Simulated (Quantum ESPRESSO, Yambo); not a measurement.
A series of runs on AgBr (Bromargyrite).

The structure is cubic, space group Fm-3m (No. 225). Conventional cell: a = 5.774 Å, b = 5.774 Å, c = 5.774 Å, α = 90.00°, β = 90.00°, γ = 90.00°. Ag has 6 Br at 2.89 Å nearest. Br has 6 Ag at 2.89 Å nearest. Farther neighbours and most contacts between anions are not listed.

```xyz
2
Lattice="0.0000 2.8872 2.8872 2.8873 0.0000 2.8872 2.8873 2.8873 0.0000" Properties=species:S:1:pos:R:3 pbc="T T T"
Ag    0.0000    0.0000    0.0000
Br    2.8873    2.8873    2.8873
```

The cell and positions come from the Crystallography Open Database and are kept as given unless a step says otherwise.

G0W0 on PBE (4×4×4 mesh, Godby-Needs plasmon pole) with the screening cutoff raised and the other setting held. Program: Yambo 5.3.0.

```csv
run,1000 × cutoff^(−3/2) (eV^(−3/2)),G0W0 gap (eV)
"161 bands, screening to 442.2 eV",0.1075,2.098
"161 bands, screening to 353.7 eV",0.1503,2.093
"161 bands, screening to 285.7 eV",0.2071,2.084
"161 bands, screening to 88.4 eV",1.203,2.015
```

**Question.** Fit the values against 1000 × cutoff^(−3/2) by a straight line and predict the withheld run, 161 bands, screening to 142.9 eV (1000 × cutoff^(−3/2) = 0.5854). How good is the prediction?

Least squares: the means are x = 0.417 and y = 2.073 eV; Σ(x − x̄)(y − ȳ) = -0.06114 and Σ(x − x̄)² = 0.829, so the slope is -0.07375.

G0W0: 2.103 −0.0738 x eV, with an r.m.s. residual of 0.002 eV. It predicts 2.060 eV; the run gave 2.046 eV, a miss of −0.014 eV, 17 % of the range of the series. The form is too simple for this series: the cheapest rung is not yet where the law holds.

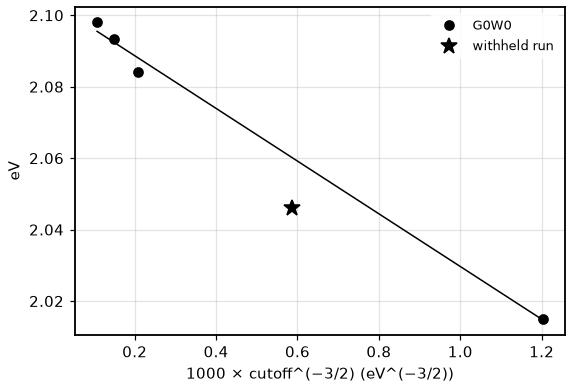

The fit and the withheld run.

An intercept here is a limit in this one setting alone. Bands and cutoff are coupled, so one setting never gives the basis limit.

Limits: not at the basis limit; d shell near the gap, gap tends to lie low; no spin-orbit coupling; coarse k mesh.

Wall times in the study that this comes from, which may hold more runs than are used here (PBE, AgBr, 2 atoms, cutoff 76 Ry), all on 4 MPI ranks of Arm Neoverse V2, shared host:

| program | run | k-mesh | bands | wall time |
| --- | --- | --- | --- | --- |
| Quantum ESPRESSO's pw.x | SCF | 6×6×6 | – | 5.9 s |
| Quantum ESPRESSO's pw.x | states at fixed density | 4×4×4 | 585 | 1.7 min |

Each time is that of one step. Some steps read the files of earlier runs, which need not all be listed here.

[Paths, hosts, dates, memory and timing lines, banners, echoed tables and standing remarks are left out of the program output.]

[Logs are printed without paths, hosts, clocks, repeated set-up lines and the standing remarks that a program may print on its own settings, such as how far it seeks lower states.]

[Runs of the session that timed out or met a known fault of the program may be left out.]

[Hosts, paths, dates, database ids (printed as entryN), source tags and the programs' standing remarks are cut or masked in the printed files.]

[This study's Quantum ESPRESSO runs used version 7.5.]
